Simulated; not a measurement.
# Rh: vibrational heat capacity

Rhodium (Rh) in the cubic space group Fm3̄m; a = 3.833 Å. The phonons behind the curve were computed with PBE by linear response on a 6 × 6 × 6 mesh of wavevectors (a plane-wave cutoff of 1088 eV and 12 × 12 × 12 k-points).

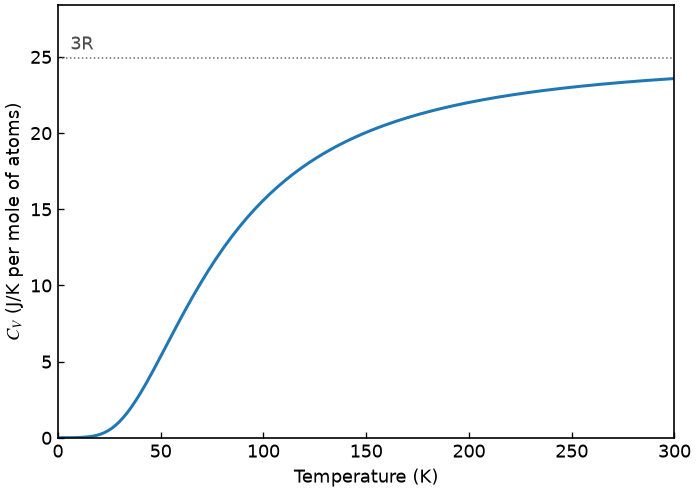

At 300 K the heat capacity is 23.6 J/K per mole of atoms, 95 % of the classical 3R = 24.9. Half of 3R is reached at 81 K and 90 % at 219 K. The highest phonon frequency is 233 cm⁻¹, which corresponds to 335 K: far below that temperature the stiffest modes are hardly excited. All of this is harmonic, at constant volume.

Cost of the run (DFPT phonons and electron-phonon coupling, PBE, Rh, 1 atom, k-mesh 12×12×12, cutoff 1088.5 eV, q-mesh 6×6×6): 2.6 min of wall time on 16 threads of Arm Neoverse V2, shared host.
